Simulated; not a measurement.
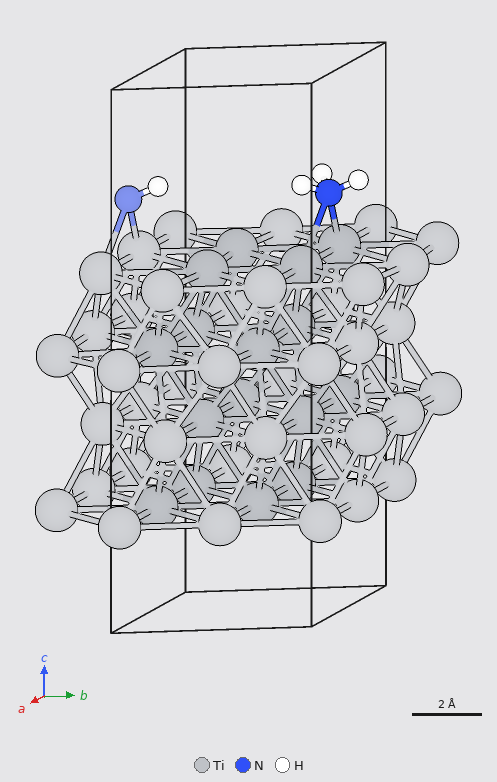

**Figure 1.** The input geometry (ball-and-stick view of the cell of the calculation, with the vacuum cut short, seen slightly off an axis; neighbours outside the cell are drawn fainter).

Single-point calculation, with input and output: Ti₁₆H₃N

- system: Ti₁₆H₃N (slab, 20 atoms in the cell)
- method: DFT PBE+D3(BJ), scalar-relativistic, plane waves, PAW, no spin polarisation

The structure derives from an entry of the Crystallography Open Database. It belongs to a series of runs on one base structure; here: NH3 at a bridge Ti-Ti site, density for the difference. Figures and captions count atoms from 1; the log counts them from 0 in places.

The input:
```yaml
crystal:
  lattice:
    - [5.89999572, 0.0, 0.0]
    - [-2.94999786, 5.10954618, 0.0]
    - [0.0, 0.0, 27.5110989182]
  atoms:
    - { symbol: Ti, position: [0.333333335, 0.166666665, 0.3271406943] }
    - { symbol: Ti, position: [0.333333335, 0.666666665, 0.3271406943] }
    - { symbol: Ti, position: [0.833333335, 0.166666665, 0.3271406943] }
    - { symbol: Ti, position: [0.833333335, 0.666666665, 0.3271406943] }
    - { symbol: Ti, position: [0.166666665, 0.333333335, 0.412306321] }
    - { symbol: Ti, position: [0.166666665, 0.833333335, 0.412306321] }
    - { symbol: Ti, position: [0.666666665, 0.333333335, 0.412306321] }
    - { symbol: Ti, position: [0.666666665, 0.833333335, 0.412306321] }
    - { symbol: Ti, position: [0.3380202301, 0.1633029605, 0.4974844651] }
    - { symbol: Ti, position: [0.3314524927, 0.6629511961, 0.498236474] }
    - { symbol: Ti, position: [0.8253605349, 0.1633633036, 0.4974606131] }
    - { symbol: Ti, position: [0.8364634132, 0.6726350318, 0.494817721] }
    - { symbol: Ti, position: [0.1575111351, 0.3151957672, 0.5750929469] }
    - { symbol: Ti, position: [0.1579923831, 0.8268762461, 0.5757442298] }
    - { symbol: Ti, position: [0.6805091691, 0.3609886424, 0.5747705466] }
    - { symbol: Ti, position: [0.6689723137, 0.8268836931, 0.5756723549] }
    - { symbol: "N", position: [0.4389107079, 0.8780508198, 0.6454473145] }
    - { symbol: H, position: [0.5278000987, 1.0588498815, 0.6619590699] }
    - { symbol: H, position: [0.2471548108, 0.7732287554, 0.6582085795] }
    - { symbol: H, position: [0.5282001456, 0.7757909307, 0.6584205995] }
basis:
  ecutwfc: 600.0
  fft_grid_basis: typed
kpoints:
  mp_grid: { grid: [6, 6, 1] }
hamiltonian:
  xc: pbe
  dispersion: d3bj
  pseudopotentials: { kind: paw }
scf:
  occupations: { method: gaussian, width: 0.1 }
output:
  forces: true
  eigenvalues: true
  write_density: true
  volumetric_format: npy
  bader: true
efield:
  axis: 3
  dipole_correction: true
  ramp_width: 0.04
checkpoint:
  read: start.run
  write: ck
  compress: false
  write_wavefunctions: false
  write_every: 100000
```

Run on 4 threads of Intel Xeon @ 2.50GHz (Skylake/Cascade Lake), 32 GiB of memory available, shared host.

Run as:
```bash
dft run input.yaml --threads 4 --pin off --max-ram 8847MiB --backend cpu --events-out ev --progress --plain --runs-dir out
```

Log:
```
Engine: dft, x86_64-unknown-linux-gnu
Pseudopotentials: kind: paw
Pseudopotential: Ti, paw, valence charge 12, recommended cutoff 420 eV (normal), Ti.paw
Pseudopotential: N, paw, valence charge 5, recommended cutoff 420 eV (normal), N.paw
Pseudopotential: H, paw, valence charge 1, recommended cutoff 420 eV (normal), H.paw
Functional definition: PBE
  parameter kappa = 0.804
  parameter beta = 0.06672455060314922
  exchange = pbe_x(kappa = kappa, mu = beta*pi^2/3)
  correlation = pbe_c(beta = beta)
Crystal: 20 atoms, lattice volume = 829.358 Å³
Basis set: ecut = 600 eV, 27691 PW (Γ), exchange–correlation on 96×96×450 points (8 copies of the dense FFT grid, shifted against one another)
Bands: 120, of which v1, the nominal top of the filled ones, is band 100 counted from 1 (99 counted from 0)
Symmetry: 1 space group operations
Space group: P1 (ITA 1), of the structure as read, at distance tolerance 9.4e-5 Å
k-points: 20 of 36 (time reversal used)
Non-local potential: Ti, projectors of the file, l = 0: 3, l = 1: 2, l = 2: 3, l = 3: 1
Non-local potential: N, projectors of the file, l = 0: 2, l = 1: 2, l = 2: 1
Non-local potential: H, projectors of the file, l = 0: 2, l = 1: 1
PAW form: soft (Blöchl's): semilocal exchange-correlation on the pseudo side does not see the compensation charge
PAW one-centre angular grid: Ti, 590 points (default); XC on 64 Gauss nodes
PAW one-centre angular grid: N, 110 points (default); XC on 64 Gauss nodes
PAW one-centre angular grid: H, 110 points (default); XC on 64 Gauss nodes
Initial density: read from a saved state, or passed on in memory by an earlier SCF of this step, an earlier step, the calling program or the single point that the run made first
Stability of the state it starts from, as read at its close in the unpolarized treatment: not read negative (Ritz values of 1 − χ₀K, real part plus size of imaginary part, from 1.0 to 1.3, by its mixing steps under no symmetry)
Initial wavefunctions: pseudopotential atomic-orbital guess
Functional: x = pbe(κ = 0.804, μ = 0.2195149727645171), c = pbe(β = 0.06672455060314922)
iter 1 solved again at ethr=3.71e-6 eV; its pass at ethr=3.10e-3 eV (dr2=7.42e-3 eV) is discarded
SCF iter   1: F=—  HF=-40427.942841 eV  |F-HF|=—  |Δ(HF+E_count)|=         —  Δρ=3.63e-6  dr2=6.47e-7  ethr=3.71e-6  p=0.263 e·Å  D=5.74e-2 V/Å  ΔV_dip=-1.58 eV  dr2_dipole=2.04e-7  V_vac-E_F(+/−)=2.92/4.50 eV  ⟨swp⟩=6.8  Hψ=18173  notcnv=0
efield: sawtooth ramp at fractional position 0.9800 (handed on by an earlier solve), width 0.0400; the density the first Hamiltonian is built on has a dipole p = 0.263 e·Å; the dipole correction subtracts the counter field D = 5.74e-2 V/Å, which shifts the + side's vacuum level by -1.58 eV against the − side's; the planar-averaged density in the ramp window peaks in size at 3.0e-7 e/Å³
eigensolver tolerance schedule: the retry pair's looser diagonalisation over-reported the residual by 11454.48 of it (diagonalisation noise at an unbounded share of the residual, at the tolerance the schedule requests for it); recorded, not acted on — ethr = c·dr2/N_el stays at c = 1.0e-1
preconditioner: auto → LDOS  [metal: Δε(μ)=0.017 eV  Ē_g=2.730 eV  σ=0.100 eV  W_gap=0.09  n_scr=126 (ndim 8)  ℏωp=10.8 eV  f_vac=0.569  D(μ)=32.26/eV (n_scr^D=280)  β→1.0]
SCF iter   2: F=—  HF=-40427.942937 eV  |F-HF|=—  |Δ(HF+E_count)|=   9.60e-5  Δρ=4.36e-6  dr2=6.12e-7  ethr=3.24e-10  p=0.263 e·Å  D=5.74e-2 V/Å  ΔV_dip=-1.58 eV  dr2_dipole=1.64e-7  V_vac-E_F(+/−)=2.92/4.50 eV  ⟨swp⟩=5.2  Hψ=6494  notcnv=0
SCF iter   3: F=—  HF=-40427.942937 eV  |F-HF|=—  |Δ(HF+E_count)|=   2.83e-8  Δρ=1.27e-6  dr2=1.51e-7  ethr=3.06e-10  p=0.263 e·Å  D=5.74e-2 V/Å  ΔV_dip=-1.58 eV  dr2_dipole=5.21e-8  V_vac-E_F(+/−)=2.92/4.50 eV  ⟨swp⟩=2.0  Hψ=3017  notcnv=0
SCF iter   4: F=-40427.942937 eV  HF=-40427.942937 eV  |F-HF|=2.34e-8  |Δ(HF+E_count)|=  3.13e-10  Δρ=9.09e-7  dr2=2.44e-8  ethr=5.00e-11  p=0.263 e·Å  D=5.74e-2 V/Å  ΔV_dip=-1.58 eV  dr2_dipole=6.13e-9  V_vac-E_F(+/−)=2.92/4.50 eV  ⟨swp⟩=10.8  Hψ=7505  notcnv=0
SCF 1 converged in 4 iterations: F = -40427.942937 eV  dr2 = 2.44e-8
  greatest PAW one-centre occupation: 0.999 electrons in one spin orbital (limit 2), on the Ti atom at site 11 (counted from 0), in its partial waves of l = 0
SCF converged after 4 iterations
Free energy (F): -40427.942937 eV
Harris-Foulkes:  -40427.942937 eV  (|F-HF|=2.34e-8)
Internal energy: -40427.781638 eV  (E = F + TS)
E sigma→0 (E₀):  -40427.862288 eV
Entropy (-TS):   -0.161299 eV (-8.065 meV/atom)
Fermi energy:    2.361077 eV
Dipole field:    D = 0.057351 V/Å  (p = 0.262858 e·Å, saw-weighted, corrected)
Work function:   Φ+ = 2.9231 eV   Φ− = 4.5010 eV
Levels:          The Fermi level and band energies are counted from a zero that moves with the ramp; work functions are not
--- Per-component energies (eV) ---
  E_band       = -4701.077227
  E_kinetic    = 4520.338368
  E_local      = -250048.328813  (includes V_loc(G=0)·N_el)
  E_nonlocal   = 187.315427
  E_hartree    = 122717.843206
  E_xc         = -1636.660217
  E_vxc        = -2048.770865  (∫ρ·V_xc dr)
  E_paw        = -16893.047224  (= ΣΔE_a)
  E_vpaw       = -2759.730762  (= ΣTr[D̂ρ^β])
  E_aug_tail   = 0.000233  (compensation charges beyond the density's cutoff)
  E_efield     = 0.007538  (sawtooth field / dipole correction)
  E_vefield    = 12.368147  (∫n·V_field dr)
  E_ewald      = 100732.262889
  E_disp       = -7.513043  (pairwise vdW)
  E_smearing   = -0.161299  (= −TS)
  E_closure    = 0.000000  (closes the sum)
  Σ components = -40427.942937   (vs F -40427.942937, Δ=0.00e0)
--- Forces (eV/Å), atoms counted from 1 ---
  atom   1  Ti     0.00164073     0.01270689     0.79265840
  atom   2  Ti     0.00036061    -0.00743326     0.79111212
  atom   3  Ti    -0.00142936     0.01234477     0.79289125
  atom   4  Ti    -0.00026999    -0.01568474     0.70737661
  atom   5  Ti    -0.00010402    -0.08637726    -0.67890192
  atom   6  Ti     0.10317886     0.03998015    -0.79177417
  atom   7  Ti    -0.00057421     0.00397791    -0.82061791
  atom   8  Ti    -0.10264189     0.03880194    -0.79286837
  atom   9  Ti    -0.00318981     0.00181010     0.00096626
  atom  10  Ti     0.00043085    -0.00209523    -0.00168579
  atom  11  Ti     0.00262205     0.00080570     0.00075799
  atom  12  Ti    -0.00044465    -0.00012897    -0.00072169
  atom  13  Ti     0.00140748     0.00084834     0.00083664
  atom  14  Ti    -0.00149120    -0.00179669    -0.00678056
  atom  15  Ti     0.00132964    -0.00002618    -0.00062119
  atom  16  Ti    -0.00212383    -0.00053002     0.00754437
  atom  17  N      0.01723263    -0.00338439     0.02052162
  atom  18  H      0.00027095    -0.01220943    -0.00521252
  atom  19  H      0.00144007     0.00417728     0.00015622
  atom  20  H     -0.01764069     0.01416846    -0.01558929
  max |Σ_I F_I| component: 4.81e-5 eV/Å
--- Band table (eV; the first three rows and the last of 20) ---
  k-point 0: bands = ["-54.5984", "-54.5281", "-54.5275", "-54.5255", "-54.5061", "-54.4267", "-54.4196", "-54.4062", "-54.3682", "-54.3054", "-54.2882", "-54.2863", "-54.2582", "-54.2180", "-54.2057", "-54.2011", "-31.0688", "-31.0392", "-31.0307", "-31.0273", "-31.0189", "-30.9899", "-30.9776", "-30.9690", "-30.9682", "-30.9660", "-30.9620", "-30.9234", "-30.9136", "-30.9101", "-30.7592", "-30.7517", "-30.7513", "-30.6768", "-30.6765", "-30.6741", "-30.6721", "-30.6691", "-30.6684", "-30.6518", "-30.6090", "-30.5996", "-30.5667", "-30.5666", "-30.5645", "-30.5213", "-30.4990", "-30.4959", "-30.4719", "-30.4703", "-30.4632", "-30.4593", "-30.4498", "-30.4204", "-30.4048", "-30.4011", "-30.3649", "-30.3614", "-30.3611", "-30.3473", "-30.3423", "-30.3398", "-30.2714", "-30.2664", "-17.1989", "-7.4120", "-7.3467", "-3.9381", "-3.2813", "-2.2599", "-1.0966", "-0.4137", "-0.1401", "-0.1373", "-0.1287", "0.0120", "0.0257", "0.0398", "0.2322", "0.2418", "0.2659", "0.4044", "0.4179", "0.4466", "0.9531", "0.9544", "1.0294", "1.3006", "1.3219", "1.3238", "1.5717", "1.6121", "1.6140", "1.7935", "2.2976", "2.3648", "2.4500", "2.5623", "2.7241", "2.7658", "2.7785", "2.9196", "2.9236", "2.9408", "2.9953", "3.0107", "3.0152", "3.0288", "3.0387", "3.1272", "3.1679", "3.2195", "3.4468", "3.4505", "3.4534", "3.4538", "3.4765", "3.5003", "3.5612", "3.5829"]
  k-point 1: bands = ["-54.5937", "-54.5321", "-54.5275", "-54.5262", "-54.5007", "-54.4311", "-54.4196", "-54.4074", "-54.3637", "-54.3070", "-54.2915", "-54.2863", "-54.2552", "-54.2194", "-54.2057", "-54.2023", "-31.0578", "-31.0232", "-31.0111", "-31.0094", "-31.0013", "-30.9752", "-30.9637", "-30.9607", "-30.9557", "-30.9530", "-30.9446", "-30.9179", "-30.9078", "-30.9046", "-30.7514", "-30.7459", "-30.7426", "-30.6994", "-30.6943", "-30.6724", "-30.6670", "-30.6626", "-30.6602", "-30.6599", "-30.6284", "-30.6126", "-30.5915", "-30.5739", "-30.5733", "-30.5188", "-30.5067", "-30.4939", "-30.4934", "-30.4829", "-30.4792", "-30.4622", "-30.4548", "-30.4096", "-30.3979", "-30.3933", "-30.3911", "-30.3733", "-30.3677", "-30.3585", "-30.3402", "-30.3330", "-30.2970", "-30.2716", "-17.1984", "-7.4201", "-7.3483", "-3.8906", "-3.1188", "-2.0960", "-0.9315", "-0.3381", "-0.2546", "-0.0726", "-0.0719", "-0.0358", "0.0981", "0.1128", "0.2817", "0.3307", "0.3351", "0.5474", "0.5672", "0.5689", "1.0196", "1.0217", "1.0820", "1.3391", "1.3923", "1.3953", "1.5836", "1.6230", "1.6259", "1.8221", "2.2680", "2.3660", "2.4362", "2.5243", "2.5814", "2.6159", "2.6430", "2.7091", "2.7990", "2.8514", "2.9031", "2.9457", "2.9942", "3.0836", "3.0849", "3.1390", "3.2137", "3.2280", "3.2373", "3.2788", "3.2841", "3.3451", "3.3622", "3.4036", "3.4423", "3.5317"]
  k-point 2: bands = ["-54.5807", "-54.5450", "-54.5275", "-54.5265", "-54.4859", "-54.4446", "-54.4197", "-54.4092", "-54.3515", "-54.3147", "-54.2966", "-54.2863", "-54.2472", "-54.2244", "-54.2057", "-54.2045", "-31.0298", "-30.9934", "-30.9765", "-30.9725", "-30.9606", "-30.9542", "-30.9405", "-30.9343", "-30.9252", "-30.9139", "-30.9108", "-30.8970", "-30.8828", "-30.8696", "-30.7626", "-30.7565", "-30.7242", "-30.7163", "-30.7155", "-30.7096", "-30.6796", "-30.6623", "-30.6556", "-30.6474", "-30.6393", "-30.6357", "-30.6320", "-30.5935", "-30.5693", "-30.5634", "-30.5426", "-30.5306", "-30.4989", "-30.4827", "-30.4800", "-30.4735", "-30.4699", "-30.4387", "-30.4064", "-30.3948", "-30.3947", "-30.3863", "-30.3759", "-30.3692", "-30.3587", "-30.3327", "-30.3262", "-30.2858", "-17.1974", "-7.4360", "-7.3517", "-3.8141", "-2.6212", "-1.6278", "-0.9847", "-0.4916", "-0.3224", "0.0643", "0.0871", "0.1793", "0.3076", "0.3232", "0.3575", "0.5645", "0.5730", "0.7438", "0.8858", "0.8992", "1.1991", "1.2102", "1.2387", "1.4470", "1.5400", "1.5403", "1.6188", "1.6250", "1.6448", "1.7725", "2.0385", "2.1806", "2.2167", "2.2783", "2.3418", "2.3667", "2.4049", "2.4853", "2.5447", "2.6073", "2.6166", "2.7583", "2.7976", "2.8168", "2.8193", "3.0029", "3.0132", "3.0607", "3.0792", "3.0797", "3.1710", "3.1856", "3.2341", "3.2946", "3.3328", "3.4179"]
  k-point 19: bands = ["-54.5637", "-54.5621", "-54.5279", "-54.5261", "-54.4733", "-54.4547", "-54.4257", "-54.4057", "-54.3397", "-54.3260", "-54.2963", "-54.2877", "-54.2419", "-54.2260", "-54.2127", "-54.2008", "-31.0012", "-30.9756", "-30.9682", "-30.9540", "-30.9523", "-30.9465", "-30.9331", "-30.9263", "-30.9112", "-30.9047", "-30.8882", "-30.8747", "-30.8166", "-30.8097", "-30.7909", "-30.7864", "-30.7746", "-30.7460", "-30.7360", "-30.7212", "-30.6833", "-30.6578", "-30.6445", "-30.6266", "-30.6213", "-30.6202", "-30.6193", "-30.6095", "-30.5775", "-30.5689", "-30.5663", "-30.5624", "-30.5343", "-30.5154", "-30.4937", "-30.4702", "-30.4445", "-30.4349", "-30.4187", "-30.4159", "-30.4119", "-30.3987", "-30.3857", "-30.3769", "-30.3499", "-30.3408", "-30.3184", "-30.2991", "-17.1967", "-7.4269", "-7.3706", "-3.7536", "-1.8707", "-1.8413", "-1.0052", "-0.9361", "0.0177", "0.1311", "0.1623", "0.1968", "0.4407", "0.4634", "0.6154", "0.6547", "0.6812", "0.7123", "1.1312", "1.1507", "1.2672", "1.3112", "1.4484", "1.4980", "1.5128", "1.5801", "1.6797", "1.6919", "1.7557", "1.8046", "1.8344", "1.8676", "1.9121", "2.0341", "2.0571", "2.0729", "2.2403", "2.3099", "2.4252", "2.4397", "2.5089", "2.5396", "2.5439", "2.7049", "2.7258", "2.7641", "2.9902", "3.0216", "3.0498", "3.0635", "3.1381", "3.1754", "3.2077", "3.3126", "3.3635", "3.5762"]
--- Bader charges: 20 sites ---
  site symbol  charge [e]  shift [e]
     0     Ti     -0.0575     0.0000
     1     Ti     -0.0576     0.0000
     2     Ti     -0.0575     0.0000
     3     Ti     -0.0502     0.0000
     4     Ti      0.0563     0.0000
     5     Ti      0.0458     0.0000
     6     Ti      0.0325     0.0000
     7     Ti      0.0477     0.0000
     8     Ti      0.1344     0.0000
     9     Ti      0.1471     0.0000
    10     Ti      0.1329     0.0000
    11     Ti      0.2284     0.0000
    12     Ti     -0.1914     0.0000
    13     Ti      0.0129     0.0000
    14     Ti     -0.2674     0.0000
    15     Ti      0.0112     0.0000
    16      N     -1.2492     0.0126
    17      H      0.3717     0.0040
    18      H      0.3545     0.0042
    19      H      0.3553     0.0042
  estimated error of the sums over rays = 7.0e-4 e
```

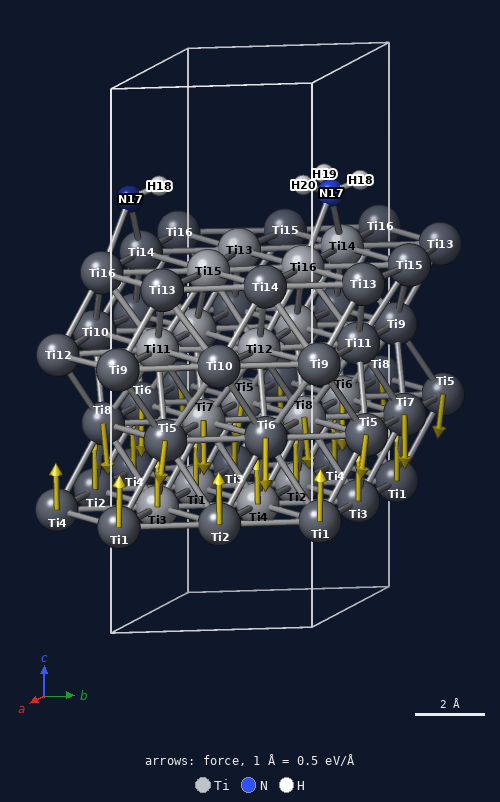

**Figure 2.** Forces on the atoms as yellow arrows (ball-and-stick view of the cell of the calculation, with the vacuum cut short, seen slightly off an axis; neighbours outside the cell are drawn fainter; atoms are numbered from 1 in the order of the input); the smallest are left out. The largest act on Ti7 (0.82 eV/Å); Ti6, Ti8 (0.80 eV/Å); Ti1, Ti2, Ti3 (0.79 eV/Å); Ti4 (0.71 eV/Å), among others. The geometry is not a stationary point of this energy.

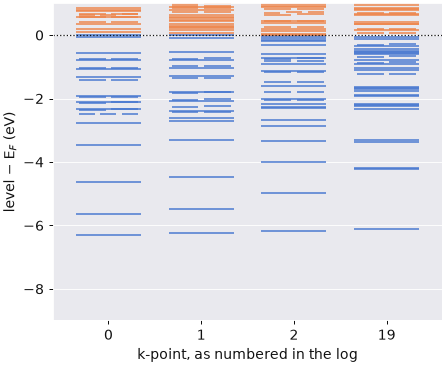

**Figure 3.** Kohn–Sham levels near the Fermi level (dotted) at the few k-points that the log prints; levels within 0.02 eV of each other stand side by side. The system is metallic on the full mesh.

Key numbers:

- outcome: converged
- electrons treated: 200
- free energy: −40427.9429 eV
- work function, top face: 2.92 eV
- work function, bottom face: 4.50 eV
- Fermi energy: 2.361 eV
- gap on the k-point mesh: none (metallic)
- work function (upper face): 2.92 eV
- largest force (length of the vector): 0.821 eV/Å
- wall time: 2.6 min (CPU time 10 min)
- peak memory: 4.4 GiB
